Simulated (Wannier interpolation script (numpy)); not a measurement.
# How Hg turns charge current into spin current

Hg (space group P6₃/mmc, No. 194), with a = 3.462 Å and c = 5.488 Å. The run is a PBE calculation with spin–orbit coupling in the unnamed code; Wannier functions (5 × 5 × 3 k-points) carry it to the 100 × 100 × 60 points of the sum, with Fermi occupations at 300 K. σ^z_xy is the flow along x of spin along z, driven by a field along y. Values are in (ħ/e) S/cm and double in the other common unit, ħ/2e. Here x lies along a and z along c.

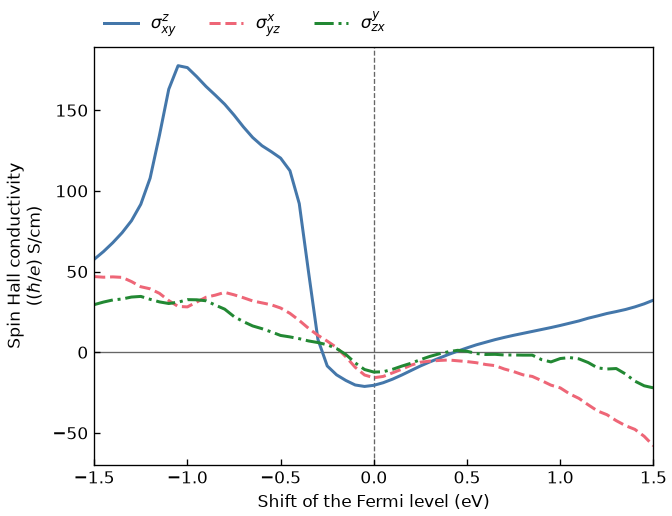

The component σ^z_xy of the neutral crystal, at zero shift, is −20 (ħ/e) S/cm. Within 0.1 eV to either side it lies between −21 and −17 (ħ/e) S/cm. σ^z_xy changes sign at about −0.30 and +0.45 eV. σ^z_xy lies farthest from zero at −1.05 eV, with 178 (ħ/e) S/cm. Quantum ESPRESSO, with its own potentials, gives −21 (ħ/e) S/cm for the same cell (σ^z_xy). Small kinks in the curve can come from the finite mesh. The other components shown are σ^x_yz = −16 and σ^y_zx = −12 (ħ/e) S/cm at the Fermi level. The bands are held fixed while the Fermi level moves. The sum holds the intrinsic contribution only, without scattering. The run says nothing on whether this crystal structure is the stable one.

The underlying crystal structure is not the ambient form of Hg, or its cell was measured under non-ambient conditions.

Run time: 75 s on 4 threads of AMD EPYC 7B13 (Zen 3), shared host (Wannier interpolation script, sums over meshes up to 100×100×60, PBE, spin-orbit, Hg, 2 atoms, k-mesh 5×5×3, cutoff 420 eV). The earlier runs whose files it reads are not counted.
